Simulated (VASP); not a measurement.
# Band structure of LaSb, by element

LaSb (space group Fm3̄m, No. 225), a = 6.575 Å. An LDA calculation by VASP (10 × 10 × 10 k-points). The size of the dots shows how much of each state lies on each element, as shares of the weight projected on atoms.

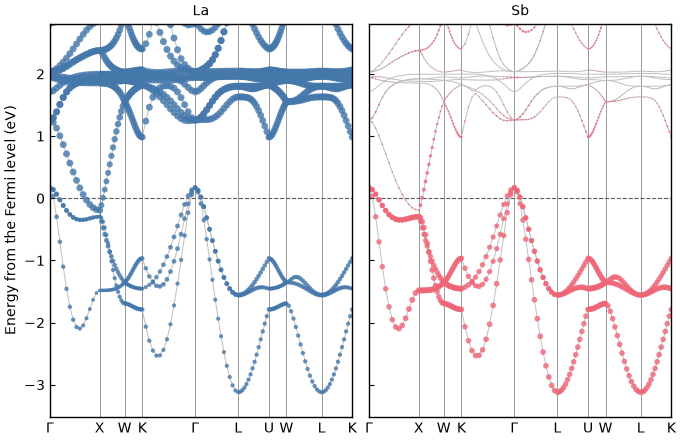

Within 0.3 eV of the Fermi level the states on these lines have 55 % of their weight on La and 45 % on Sb. Spin–orbit coupling is left out; with Sb in the crystal it would split and shift some of these bands, gaps included.

Measured cost: 32 s on 2 MPI ranks of Intel Xeon 6975P-C (Granite Rapids), shared host (VASP, SCF and bands, LDA, LaSb, 2 atoms, k-mesh 10×10×10, cutoff 400 eV).
